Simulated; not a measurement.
# Structure of CdCl₂

CdCl₂ (space group P3̄m1, No. 164), a = 3.764 Å and c = 5.660 Å. This is the relaxed structure, by LDA.

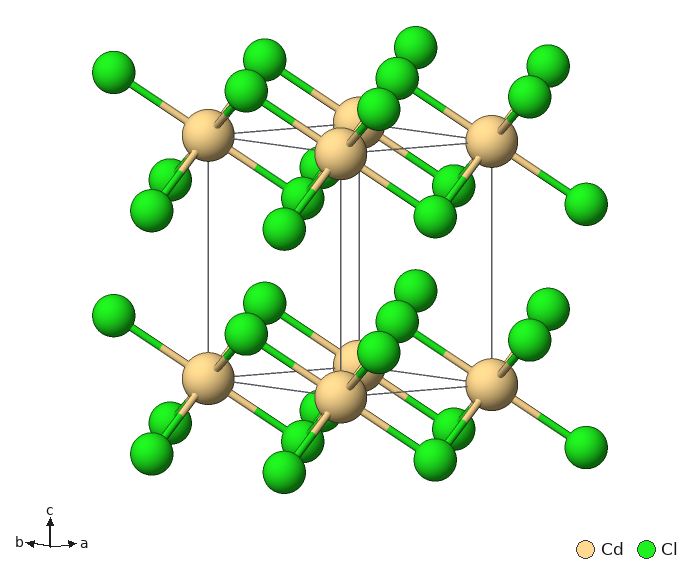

Thin lines mark the conventional cell. Atoms beyond the cell are drawn where they complete the neighbours of those inside.

Each Cd has six Cl neighbours, 2.60 Å away, at the corners of an octahedron. The CdCl₆ octahedra share edges with one another. Each Cl is bound to three Cd. The bonds drawn link the atoms into layers; none run from one layer to the next.

The conventional cell holds 1 formula unit in 69.5 Å³, which makes a density of 4.38 g/cm³. CdCl₂ normally takes another structure (R3̄m).

Run time: 17 s on 2 threads of Arm Neoverse N1, shared host (cell relaxation, LDA, CdCl2, 3 atoms, k-mesh 8×8×4, cutoff 420 eV).
